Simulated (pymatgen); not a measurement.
# KPF₆ in two crystal structures

KPF₆ is shown here in two structures: trigonal R3̄ with a = 7.119 Å and c = 6.983 Å, and trigonal R3̄m with a = 5.147 Å and c = 14.010 Å; both cells were computed by DFT. Both are simulations from the crystal structure: Co Kα radiation (1.7903 Å), from 0° to 70°, kinematic theory, the atoms at rest. Lines under 1 % of the strongest are left out.

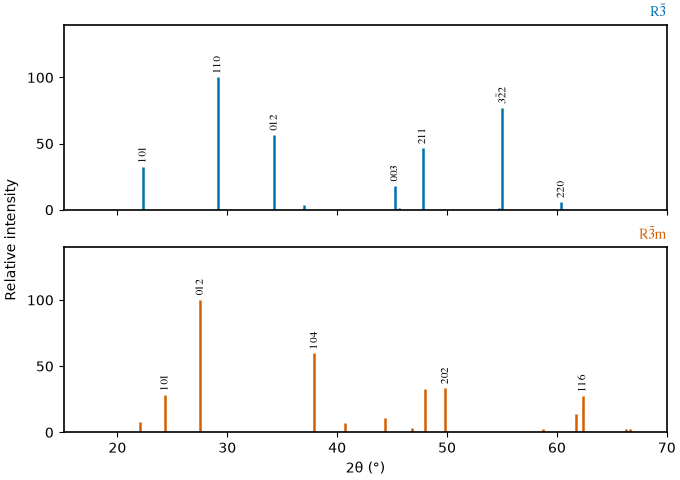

A line at 29.13° (100 %) points to R3̄: R3̄m has none within 0.6° of it. A line at 27.54° (100 %) points to R3̄m: R3̄ has none within 0.6° of it. The R3̄ form takes 12.8 Å³ an atom, the R3̄m form 13.4 Å³. The simulation doesn't tell which of the two is stable.

Wall times of the underlying runs (pymatgen, X-ray powder pattern, KPF6): 2 runs, 1.2 s each, on 1 thread of Arm Neoverse V2, shared host.
